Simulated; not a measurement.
# How the atoms sit in LaAuO₃

LaAuO₃ (space group Pbcm, No. 57), a = 4.014 Å, b = 13.010 Å and c = 5.668 Å. This is the relaxed structure, by PBEsol.

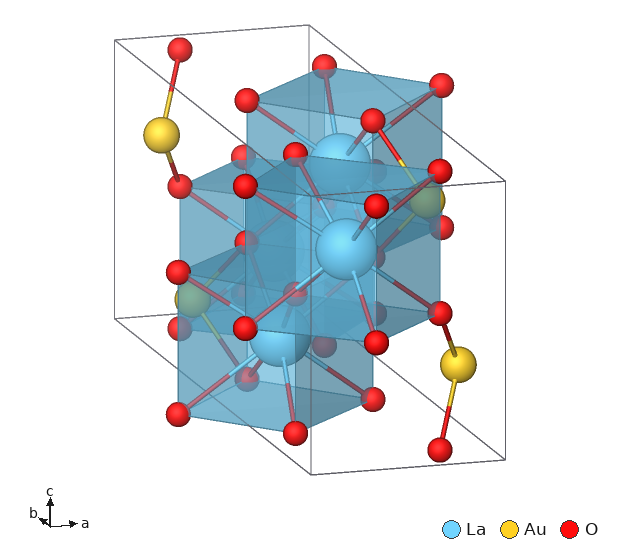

The La atoms sit inside the shaded polyhedra. The frame is the conventional cell. Atoms beyond the cell are drawn where they complete the neighbours of those inside.

Around each La lie eight O, at the corners of a distorted cube, 2.41–2.64 Å away. Around each Au lie four O, in a flat square, 1.97–2.01 Å away. The LaO₈ cubes share edges and corners with one another. Taken together, the bonds run through the whole crystal in three dimensions.

The conventional cell holds 4 formula units in 296.0 Å³, which makes a density of 8.61 g/cm³. Whether LaAuO₃ takes this structure at room conditions isn't tested here.

The run (cell relaxation, PBEsol, LaAuO3, 20 atoms, k-mesh 7×2×5, cutoff 420 eV) took 4.7 min on 4 threads of Arm Neoverse N1, shared host.
